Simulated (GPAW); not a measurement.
# MgO, CaO and BaO: how the bands change down the column

MgO, CaO and BaO in one structure type (Fm3̄m), each calculated in GPAW with the PBE functional. They differ in one element alone, Mg, Ca and Ba, which stand in one column of the periodic table. Each panel has its zero at its own valence-band top.

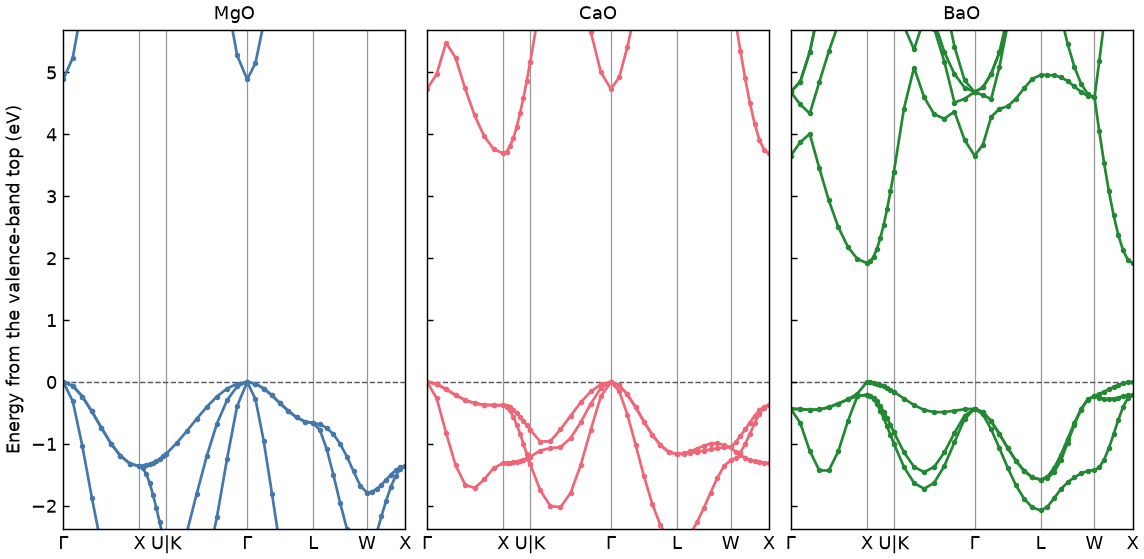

```
compound  a (Å)  gap on the path (eV)      kind  valence top  conduction bottom
     MgO   4.19                  4.89    direct            Γ                  Γ
     CaO   4.81                  3.69  indirect            Γ                  X
     BaO   5.50                  1.92    direct            X                  X
```

From MgO to BaO the gap falls at each step, from 4.89 to 1.92 eV. MgO is direct, CaO is indirect and BaO is direct. Spin–orbit coupling is left out, which matters most for the heaviest of them.

Wall times in the study that this comes from, which may hold more runs than are used here (GPAW, PBE, 2 atoms, cutoff 600 eV), on shared hosts:

| run | formula | k-mesh | hardware | wall time |
| --- | --- | --- | --- | --- |
| SCF | MgO | 10×10×10 | 4 MPI ranks of Intel Xeon 6975P-C (Granite Rapids) | 4.5 s |
| bands | MgO | – | 4 MPI ranks of Intel Xeon 6975P-C (Granite Rapids) | 4 s |
| SCF | CaO | 8×8×8 | 4 MPI ranks of Intel Xeon 6975P-C (Granite Rapids) | 4.5 s |
| bands | CaO | – | 4 MPI ranks of Intel Xeon 6975P-C (Granite Rapids) | 4.6 s |
| SCF | BaO | 8×8×8 | 4 MPI ranks of Arm Neoverse V2 | 6 s |
| bands | BaO | – | 4 MPI ranks of Arm Neoverse V2 | 5.9 s |

Each time is that of one step. Some steps read the files of earlier runs, which need not all be listed here.
